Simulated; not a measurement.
# Magnetic state of Co2CuS4 (Carrollite) from several starts, part 2 of 2

A self-consistent run ends on one state, which hangs on the start. Several orders of Co2CuS4 (Carrollite) are therefore started and their energies compared.

Plane-wave spin-polarised DFT; first run at PBE with U = 3.5 eV on Co d and U = 6 eV on Cu d; each input names its own settings.

So far. Step 2 (Order 1, typed as ferro ++++++): The run ends non-magnetic by the rule used here (no moment over 0.15 μB; the largest is 0.000).

## Step 2: Order 1, typed as ferro ++++++ (continued)

Level of this step: PBE with U = 3.5 eV on Co d and U = 6 eV on Cu d; plane-wave spin-polarised DFT, collinear, default PAW files, self-consistent single point.

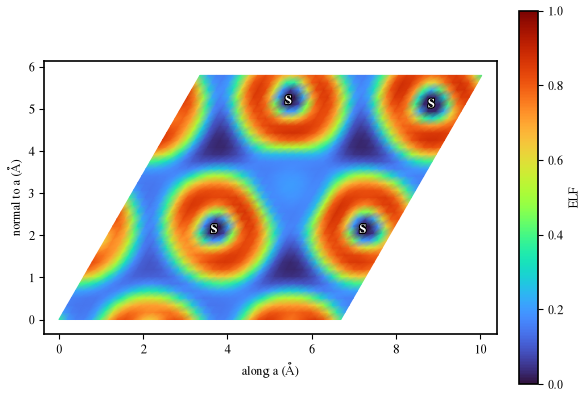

ELF in the ac plane at fractional y = 0.354, with atoms of S within 0.2 Å of it. It is the smooth field of the valence electrons, not physical close to the nuclei.

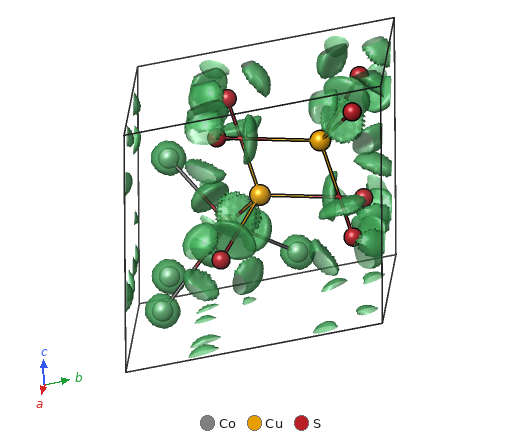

Surface of ELF = 0.85. Bonds to atoms that aren't drawn are left out.

## Step 3: Start 2: antiferro ++−−+−

Now an order with opposed moments, at the same cutoff and smearing.

input.yaml

```yaml
crystal:
  lattice:
    - [0.0, 4.732, 4.732]
    - [4.732, 0.0, 4.732]
    - [4.732, 4.732, 0.0]
  atoms:
    - { symbol: Co, position: [0.125, 0.125, 0.125], spin: 3.0 }
    - { symbol: Co, position: [0.625, 0.125, 0.125], spin: 3.0 }
    - { symbol: Co, position: [0.125, 0.125, 0.625], spin: -3.0 }
    - { symbol: Co, position: [0.125, 0.625, 0.125], spin: -3.0 }
    - { symbol: Cu, position: [0.75, 0.75, 0.75], spin: 1.0 }
    - { symbol: Cu, position: [0.5, 0.5, 0.5], spin: -1.0 }
    - { symbol: S, position: [0.882, 0.882, 0.882] }
    - { symbol: S, position: [0.896, 0.368, 0.368] }
    - { symbol: S, position: [0.882, 0.882, 0.354] }
    - { symbol: S, position: [0.368, 0.896, 0.368] }
    - { symbol: S, position: [0.354, 0.882, 0.882] }
    - { symbol: S, position: [0.368, 0.368, 0.368] }
    - { symbol: S, position: [0.882, 0.354, 0.882] }
    - { symbol: S, position: [0.368, 0.368, 0.896] }
magnetization:
  spin_polarized: true
kpoints:
  mp_grid: { grid: [4, 4, 4] }
hamiltonian:
  xc: pbe
  hubbard:
    sites:
      - { species: Co, l: d, u_eff: 3.5 }
      - { species: Cu, l: d, u_eff: 6.0 }
scf:
  occupations: { method: fermi_dirac, width: 0.1 }
checkpoint:
  write: ground.run
  compress: false
  write_wavefunctions: false
  write_every: 100000
```

Run with:

```console
> dft run input.yaml --threads 4 --pin off --max-ram 15360MiB --backend cpu --events-out ev --progress --plain --runs-dir out
```

Numbers of over 12 decimals in the logs are rounded to 6 here.

The program printed:

```text
[...]
Crystal: 14 atoms, lattice volume = 211.916 Å³
Basis set: ecut = 420 eV, 4111 PW (Γ)
Bands: 101, of which v1, the nominal top of the filled ones, is band 77 counted from 1 (76 counted from 0)
Symmetry: 4 space group operations
[...]
k-points: 18 of 64 (time reversal used)
[...]
Starting moments: Σ|m| = 14 μB on 6 of 14 sites
Starting magnetic order: altermagnet, d-wave, planar spin-momentum locking; spin-degenerate planes through Γ normal to [1 -1 1], [1 1 -1] of the run's lattice
[...]
SCF iter   1: F=—  HF=-40966.260457 eV  |F-HF|=—  |Δ(HF+E_count)|=         —  Δρ=1.57e-1 (↑1.57e-1 ↓1.57e-1)  dr2=1.43e2  dr2_m=1.64e1  M=-0.000 μB ∫|m|=7.411 μB  β_m=0.30  ethr=3.10e-3  ⟨swp⟩=5.2  Hψ=13486  notcnv=0  defer=211
[...]
SCF iter  32: F=-40966.408784 eV  HF=-40966.408784 eV  |F-HF|=1.76e-9  |Δ(HF+E_count)|=  7.71e-10  Δρ=6.69e-7 (↑4.28e-7 ↓6.69e-7)  dr2=1.94e-9  dr2_m=7.45e-11  M=0.000 μB ∫|m|=0.000 μB  ethr=5.51e-12  ⟨swp⟩=1.0  Hψ=8411  notcnv=0
SCF 1 converged in 32 iterations: F = -40966.408784 eV  dr2 = 1.94e-9
[...]
Symmetry: 1 space group operations
k-points: 36 of 64 (time reversal used)
SCF iter   1: F=—  HF=-40966.065739 eV  |F-HF|=—  |Δ(HF+E_count)|=         —  Δρ=1.51e-1 (↑1.51e-1 ↓1.51e-1)  dr2=1.24e2  dr2_m=1.73e1  M=-0.000 μB ∫|m|=6.863 μB  β_m=0.30  ethr=3.10e-3  ⟨swp⟩=5.2  Hψ=26664  notcnv=0  defer=469
[...]
SCF iter  27: F=—  HF=-40966.408803 eV  |F-HF|=—  |Δ(HF+E_count)|=   3.34e-5  Δρ=2.11e-4 (↑2.11e-4 ↓1.92e-4)  dr2=2.44e-4  dr2_m=1.26e-6  M=0.000 μB ∫|m|=0.010 μB  β_m=0.67  ethr=3.19e-8  ⟨swp⟩=2.2  Hψ=12183  notcnv=0  defer=686
an SCF from antiferromagnetic starting moments (3.00, 3.00, -3.00, -3.00, 1.00, -1.00, 0.00, 0.00, 0.00, 0.00, 0.00, 0.00, 0.00, 0.00 Bohr magnetons, atom by atom) was given up at its iteration 27, no further under the state that the run had reached than its residuals left open, since its moments had collapsed: that state stands
[...]
SCF converged after 32 iterations
Magnetization: 0.0000 μB (77.0000 up, 77.0000 down)
Absolute magnetization: 0.0001 μB (∫|ρ↑−ρ↓|, with the PAW one-centre terms)
[...]
Per-site moments (μB) at R_I (Å): [(-1.1772871061366337e-5, 0.949435), (-1.1772871060914774e-5, 0.949435), (-7.317065690821428e-6, 0.949435), (-7.317065690379808e-6, 0.949435), (1.5538115278059936e-6, 0.892551), (1.6059972934027525e-6, 0.892551), (2.7344541205377065e-6, 0.892551), (2.7210361592300692e-6, 0.892551), (3.6542272948838804e-6, 0.892551), (3.6396931927966675e-6, 0.892551), (2.734454120378984e-6, 0.892551), (2.7210361593581677e-6, 0.892551), (3.6542272953708036e-6, 0.892551), (3.639693192560423e-6, 0.892551)]
Free energy (F): -40966.408784 eV
[...]
Internal energy: -40966.226900 eV  (E = F + TS)
E sigma→0 (E₀):  -40966.317842 eV
Entropy (-TS):   -0.181884 eV (-12.992 meV/atom)
Fermi energy:    10.021182 eV
[...]
--- Band table (eV; the first three rows and the last of 36) ---
  k-point 0 ↑: bands = [... 73 lower, 8.5640, 8.5640, 10.6034, 10.6034, 10.6034, 12.4042, 12.4042, 12.4042, ... 20 higher]
  k-point 1 ↑: bands = [... 73 lower, 8.7997, 8.7997, 9.8238, 10.4253, 10.4253, 11.9683, 11.9795, 11.9795, ... 20 higher]
  k-point 2 ↑: bands = [... 73 lower, 9.1720, 9.4181, 9.4181, 9.8987, 9.8987, 11.5194, 11.7021, 11.7021, ... 20 higher]
  k-point 17 ↓: bands = [... 73 lower, 8.9175, 9.4452, 9.4452, 9.7320, 9.7320, 11.2276, 11.2276, 11.5904, ... 20 higher]
Occupation matrices written to <dir>
```

Elapsed: 4.8 min, on 4 threads of Arm Neoverse V2, shared host; peak memory 1.7 GiB; 19 min of CPU time.

The site moment vanishes on all atoms.

The run ends non-magnetic by the rule used here (no moment over 0.15 μB; the largest is 0.000).

## Step 4: Results

* lowest state found: non-magnetic
* starts that kept a moment: 0 of 2

None of the 2 starts keeps a moment, so these runs find no magnetism at this level; orders in larger cells may still exist. The runs' energies spread over under 0.001 meV an atom.

To bear in mind: Only free energies at a smearing of 0.1 eV are compared; with states at the Fermi level the differences shift at zero width. Only 1 distinct end states were reached, which is no proof of the ground state: further patterns and wavevectors are not in the ranking. The cell is a database entry; whether it is the phase that this substance takes at low temperature was not checked, so the results belong to this structure alone. This state has no gap, for one spin at least. Whether the real crystal is a metal was not checked: correlation or a distortion that this level or cell lacks can open a gap in such compounds, and a U can create order in a metal.

[Logs and program files are shortened in this print: banners, set-up blocks, solver, clock and traceback lines can be left out without a mark of their own.]

[Logs are printed without paths, hosts, clocks, repeated set-up lines and the standing remarks that a program may print on its own settings, such as how far it seeks lower states.]

[Hosts, paths, dates, database ids (printed as entryN), source tags and the programs' standing remarks are cut or masked in the printed files.]

[Where a cell is said to come from a database of computed structures, the database is the Materials Project.]
